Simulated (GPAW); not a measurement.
## CoTe2 (Mattagamite): one coupling from two orders, and a test

Can a spin model with one coupling foretell the energy of a further order of CoTe2 (Mattagamite)?

Program: GPAW 26.7.0. Level of theory: PBE with U = 3.5 eV on Co d; plane waves with GPAW's PAW setups, scalar-relativistic. Results are calculated unless marked as measured.

The database entry behind the starting cell is an old determination (1938), so it need not match the best structure at ambient conditions.

## Step 1: The starting structure

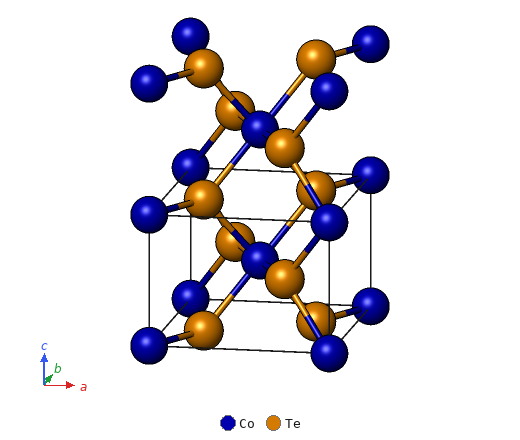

The starting structure, seen slightly off an axis (cobalt blue, tellurium orange). 1×1×2 cells are drawn. Some periodic images of atoms are drawn too.

## Step 2: The parallel order

All energies count from this run. A Hubbard U of customary size acts on the open shell; it was not fitted to this crystal.

Input file order1.py:

```python
import json
import numpy as np
from ase import Atoms
from ase.parallel import paropen, parprint
from gpaw import GPAW

atoms = Atoms(['Co', 'Co', 'Te', 'Te', 'Te', 'Te'],
    cell=[[5.301, 0.0, 0.0],
         [0.0, 6.298, 0.0],
         [0.0, 0.0, 3.882]],
    scaled_positions=[[0.0, 0.0, 0.0],
         [0.5, 0.5, 0.5],
         [0.22, 0.36, 0.0],
         [0.28, 0.86, 0.5],
         [0.78, 0.64, 0.0],
         [0.72, 0.14, 0.5]],
    pbc=True,
    magmoms=[3.0, 3.0, 0.0, 0.0, 0.0, 0.0])
atoms.calc = GPAW(mode={'name': 'pw', 'ecut': 550},
    xc='PBE',
    kpts={'size': (4, 4, 6), 'gamma': True},
    occupations={'name': 'fermi-dirac', 'width': 0.1},
    convergence={'density': 1e-05, 'energy': 1e-05},
    maxiter=200,
    setups={'Co': ':d,3.5'},
    txt='order1.txt')
e = atoms.get_potential_energy(force_consistent=True)
res = {'free_energy': e, 'energy_sigma0': atoms.get_potential_energy(), 'fermi_energy': atoms.calc.get_fermi_level()}
res['moments'] = atoms.get_magnetic_moments().tolist()
res['total'] = atoms.get_magnetic_moment()
parprint('site moments (muB):', np.round(res['moments'], 3))
parprint(f"total moment: {res['total']:.3f} muB")
parprint(f'free energy: {e:.6f} eV')
atoms.calc.write('order1.gpw')
n = atoms.calc.get_pseudo_density()
up, down = (atoms.calc.get_pseudo_density(spin=i) for i in (0, 1))
np.savez('grids.npz', density=n, spin=up - down)
with paropen('results.json', 'w') as f:
    json.dump(res, f)
```

Run with:

```sh
$ OMP_NUM_THREADS=1 mpirun -n 4 gpaw python order1.py > order1.log
```

Numbers of over 12 decimals in the logs are rounded to 6 here.

The log of the run:

```text
site moments (muB): [ 1.332  1.332 -0.09  -0.09  -0.09  -0.09 ]
total moment: 2.016 muB
free energy: -25.595290 eV

--- order1.txt ---
Input parameters:
  mode=PW(ecut=550),
  convergence={'density': 1e-05, 'energy': 1e-05},
  kpts=MonkhorstPack(size=(4, 4, 6), gamma=True),
  maxiter=200,
  occupations=Occupations(name='fermi-dirac', width=0.1),
  setups={'Co': ':d,3.5'},
  xc=XC(name='PBE')

[...]
|         16 |         6.069 |     1.000 |         7.651 |     1.000 |
[...]
|         25 |        11.634 |     0.000 |        12.151 |     0.000 |
|         26 |        11.916 |     0.000 |        12.471 |     0.000 |
|         27 |        13.071 |     0.000 |        13.035 |     0.000 |
|        ... |               |           |               |           |
|         32 |        17.743 |     0.000 |        17.767 |     0.000 |

No gap
No difference between direct/indirect transitions

[key lines of the parts left out:]
Free energy:     -25.595290
Converged in 22 steps
dipole moment: (-14.085511, -16.734682, -43.410421)  # |e|*Ang
Fermi level: 8.820
```

Run time: 1.7 min. Hardware: 4 MPI ranks of Arm Neoverse V1, shared host; peak memory 1 GiB.

Spin moment in the augmentation sphere by atom:

| atom | spin moment in the augmentation sphere (μB) |
| --- | --- |
| Co1 | 1.33 |
| Co2 | 1.33 |
| Te3 | -0.09 |
| Te4 | -0.09 |
| Te5 | -0.09 |
| Te6 | -0.09 |

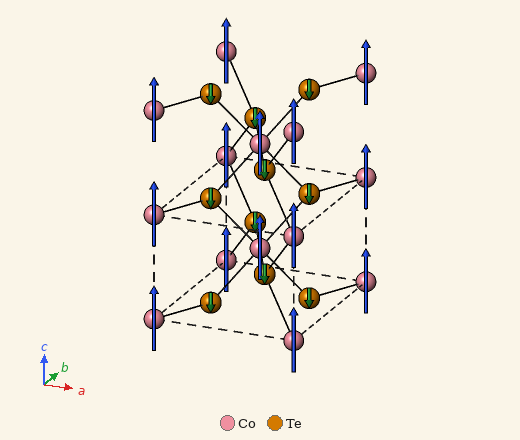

Spin moment in the augmentation sphere as arrows, the longest 1.33 μB. Up and down stand for the sign. Arrows give size and sign along the axis of quantisation, drawn up and down the page. Each arrow also spans its atom, so small moments look longer than they are. The two directions have two colours. 1×1×2 cells are drawn. Some periodic images of atoms are drawn too.

Numbers from this step:

```
magnetization : 2.016 μB
final state   : ferromagnetic
```

After 22 cycles the largest moment stands at 1.33 μB.

## Step 3: The orders used for the fit

The other orders were run with the same settings, on meshes that hold the same points. Free energies (smearing 0.1 eV, its entropy term included) are divided by the number of Co atoms; q is in fractions of the reciprocal vectors of the first run's cell.

| order | atoms | mesh | free energy (eV) | eV per Co | largest moment (μB) |
| --- | --- | --- | --- | --- | --- |
| F ++ | 6 | 4×4×6 | -25.5953 | -12.7976 | 1.33 |
| AF +- | 6 | 4×4×6 | -25.3240 | -12.6620 | 1.37 |

## Step 4: Counting neighbours

With E = −Σ J e_i·e_j over ordered pairs of unit vectors, turning a neighbour from parallel to opposed costs 2J a Co atom. So an order lies 2 Σ n J over the parallel one, n being the opposed neighbours in each shell.

| shell | distance (Å) | neighbours | opposed in AF +- | opposed in AF q=(1/2,1/2,0) +-+- |
| --- | --- | --- | --- | --- |
| J1 | 3.88 | 2 | 0 | 0 |
| J2 | 4.55 | 8 | 8 | 4 |
| J3 | 5.30 | 2 | 0 | 2 |

Only J2 is kept; nearer shells have no opposed neighbours in these orders and drop out.

## Step 5: Solving

```
2 × 8 × J2 = +135.63 meV    (AF +-)
J2 = +8.48 meV
```

## Step 6: The test

The couplings now give the orders that were left out:

```
2 × 4 × (+8.48) = +67.84 meV    (AF q=(1/2,1/2,0) +-+-)
```

The runs themselves:

| order | atoms | mesh | free energy (eV) | eV per Co | largest moment (μB) | over the parallel order (meV) | foretold (meV) |
| --- | --- | --- | --- | --- | --- | --- | --- |
| AF q=(1/2,1/2,0) +-+- | 12 | 2×4×6 | -50.7408 | -12.6852 | 1.38 | +112.45 | +67.84 |

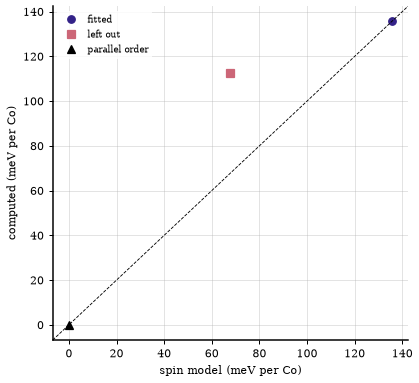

Computed energies of the orders against the model; the dashed line marks agreement.

## Step 7: One more shell

The miss asks for the next shell, which takes one more order into the fit and leaves none for a test.

```
2 × 8 × J2 = +135.63 meV    (AF +-)
2 × 4 × J2 + 2 × 2 × J3 = +112.45 meV    (AF q=(1/2,1/2,0) +-+-)
J2 = +8.48 meV
J3 = +11.16 meV
```

## Step 8: What came out

| Property | Result |
| --- | --- |
| J2 (Co–Co at 4.55 Å) | 8.48 meV |
| largest miss on the orders left out | 45 meV |
| J2 with 2 shells | 8.48 meV |
| J3 with 2 shells | 11.2 meV |

**Reading.** The model misses the order left out by 45 meV, 33 % of the span of the orders, so it fails: these couplings alone don't describe the crystal. With the next shell added the couplings are J2 = +8.48 and J3 = +11.16 meV, untested. The first dropped shell that the test feels is J3 at 5.30 Å. The site moments spread by 7.8 % over the orders. In a metal couplings reach far, and the mesh was not tested. The couplings are effective ones: further shells with opposed neighbours are folded into them or show in the miss. No mean-field temperature is given: it needs a model that holds, an unfrustrated order and couplings in all three dimensions. 1 further start of the session is not used here: unfinished, off the typed pattern, on another mesh, or unable to test the next shell. Under a U a part-filled d shell can order its orbitals; no such lower state was searched for, and the cell's symmetry can forbid it.

[Logs and program files are shortened in this print: banners, set-up blocks, solver, clock and traceback lines can be left out without a mark of their own.]

[Logs are printed without paths, hosts, clocks, repeated set-up lines and the standing remarks that a program may print on its own settings, such as how far it seeks lower states.]

[Hosts, paths, dates, database ids (printed as entryN), source tags and the programs' standing remarks are cut or masked in the printed files.]

[Where a cell is said to come from a database of computed structures, the database is the Materials Project.]
